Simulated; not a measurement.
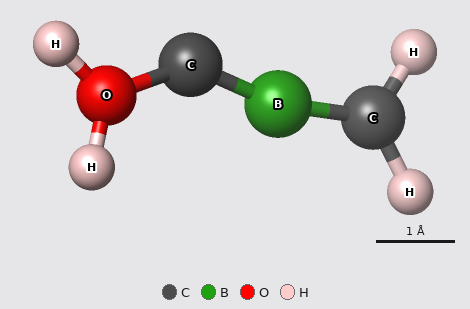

The input geometry (ball-and-stick view, seen at a tilt). Bond lengths as drawn: B–C 1.38 to 1.42 Å, C–H 1.09 Å, C–O 1.35 Å and H–O 0.98 Å.

# Single-point calculation, with input and output: C2H4BO (charge +1)

C2H4BO, charge +1, computed with RKS PBE0-D4/def2-TZVPP.

The geometry comes from this level: PBE0-D4/def2-TZVP.

**Output**
```
Functional definition: PBE0
  name "PBE0"
  cite "Adamo & Barone, J. Chem. Phys. 110, 6158 (1999) doi:10.1063/1.478522"
  cite "Perdew, Burke & Ernzerhof, Phys. Rev. Lett. 77, 3865 (1996) doi:10.1103/PhysRevLett.77.3865"
  parent pbe
  parameter a = 0.25
  parameter kappa = 0.804
  parameter beta = 0.06672455060314922
  exchange = (1 - a)*pbe_x(kappa = kappa, mu = beta*pi^2/3) + a*exact_x
  correlation = pbe_c(beta = beta)
916 factors; their error is unknown
mean field evaluation 1: about -4836.0322 eV, gradient 6.8e1 eV
mean field evaluation 2: about -4836.3426 eV, gradient 6.8e1 eV
mean field evaluation 4: about -4845.1853 eV, gradient 9.0e0 eV
mean field evaluation 8: about -4845.4255 eV, gradient 2.0e-1 eV
mean field evaluation 16: about -4845.4315 eV, gradient 9.9e-5 eV
mean field -4845.43152425 eV, -178.0663241648 hartree, gradient 3.4e-5 eV, S^2 0.000000; 0 other end points of the search recorded, 0 dependent functions left out
reference -4845.43155221 eV, -178.0663251924 hartree; 14, 14 occupied and 166, 166 virtual orbitals, 916 factors
Total energy: -4845.50840547 eV, -178.0691494973 hartree
```

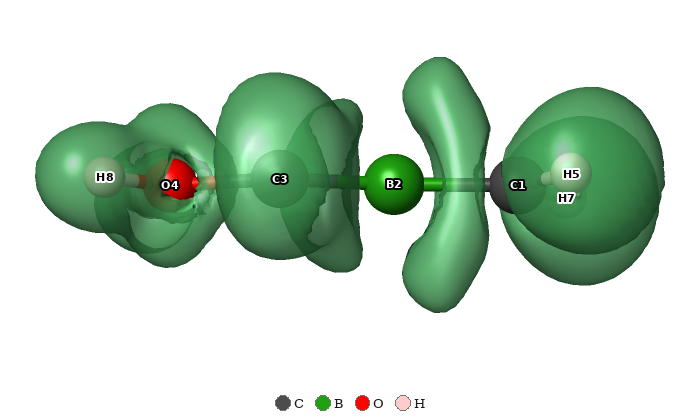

Isosurface of the electron localisation function at 0.75 (green), seen from the side. Core shells and regions of very low density are left out. Profiles from the grid: C–O (1.35 Å): the ELF peaks at about 0.90 between the atoms, which marks a shared but strongly polarised pair. C–B (1.38 Å): the ELF peaks at about 0.90 between the atoms, which marks localised, shared-pair bonding.

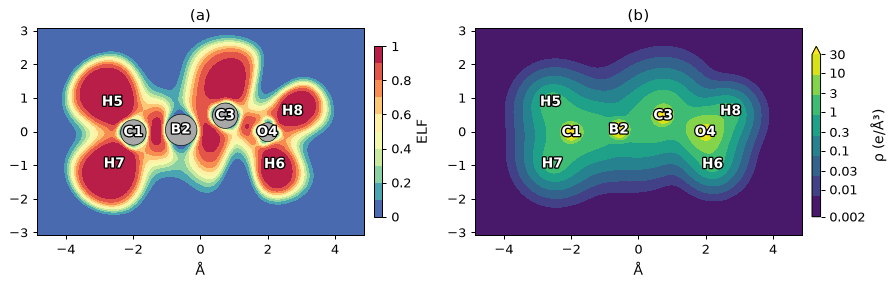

(a) ELF; (b) electron density on the molecular plane. Grey discs, where drawn, cover atomic cores. C–B (1.38 Å): ρ is about 1.8 e/Å³ halfway; the ELF peaks at about 0.90 between the atoms, which marks localised, shared-pair bonding. C–B (1.42 Å): ρ at the midpoint is about 1.8 e/Å³; the ELF peaks at about 0.95 between the atoms, as expected for localised, shared-pair bonding. C–H (1.09 Å): ρ is about 2.1 e/Å³ halfway; the ELF climbs to about 1 towards the hydrogen; a covalent bond by its length.

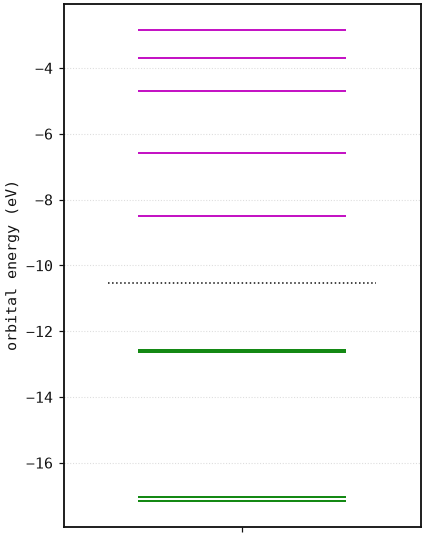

Orbital energies near the frontier; the dotted line parts filled from empty levels, and levels within 0.02 eV of each other stand side by side. Highest filled −12.57 eV, lowest empty −8.50 eV, 4.07 eV apart.

This output came from the following input.

**Input file**
```yaml
crystal:
  periodic: [false, false, false]
  atoms:
    - {symbol: C, position_ang: [0.155762, 1.326737, -0.318016]}
    - {symbol: B, position_ang: [-0.134411, -0.008416, 0.077448]}
    - {symbol: C, position_ang: [-0.282007, -1.190073, 0.767344]}
    - {symbol: O, position_ang: [-0.730000, -2.451250, 0.597966]}
    - {symbol: H, position_ang: [0.600184, 2.034323, 0.379237]}
    - {symbol: H, position_ang: [-1.106534, -2.796387, -0.239791]}
    - {symbol: H, position_ang: [-0.040351, 1.719716, -1.312178]}
    - {symbol: H, position_ang: [-0.685037, -3.076892, 1.347422]}
basis:
  gaussian: {orbitals: def2-TZVPP}
total_charge: 1
hamiltonian: {xc: pbe0, dispersion: d4}
output: {orbitals: {seedname: orbitals}}
```

Launched with:
```bash
dft run in.yaml --threads 2 --pin off --events-out ev --progress --plain --max-ram 4352MiB
```

**Summary**

```json
{"quantity": "outcome", "value": "converged"}
{"quantity": "total energy", "value": "−4845.5084 eV"}
{"quantity": "mean-field energy", "value": "−4845.4316 eV"}
{"quantity": "dispersion energy", "value": "−0.0769 eV"}
{"quantity": "SCF solution under orbital rotations", "value": "stable"}
{"quantity": "HOMO", "value": "−12.57 eV"}
{"quantity": "LUMO", "value": "−8.50 eV"}
{"quantity": "hardware", "value": "2 threads of Arm Neoverse V1, 23 GiB of memory available, shared host"}
{"quantity": "wall time", "value": "4.2 s (CPU time 6.1 s)"}
{"quantity": "peak memory", "value": "0.29 GiB"}
```
